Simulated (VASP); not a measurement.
# Vibrational modes of NiSi₂

NiSi₂ in the cubic space group Fm3̄m. Drawn are two of the zone-centre modes. The arrows give direction and relative size of each atom's displacement. Modes computed with LDA in VASP (12 × 12 × 12 k-points), at the computed lattice constants.

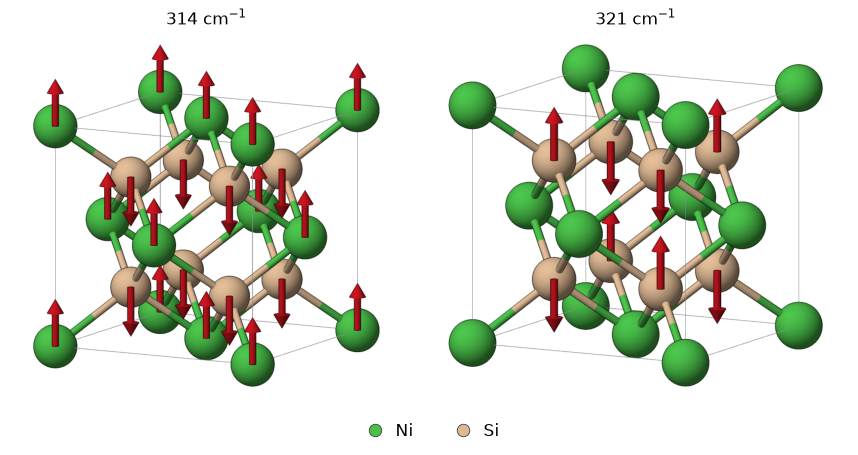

The mode at 314 cm⁻¹ is threefold, so the motion can also point elsewhere; in it Si has 51 % of the kinetic energy. The mode at 321 cm⁻¹ is threefold, so the motion can also point elsewhere; in it the Ni atom stays at rest and the Si atoms move.

The run is spin-polarised.

Run time: 68 s on 8 MPI ranks of Intel Xeon 6975P-C (Granite Rapids), shared host (VASP, DFPT phonons, LDA, spin-polarised, Si2Ni, 3 atoms, k-mesh 12×12×12, cutoff 450 eV).
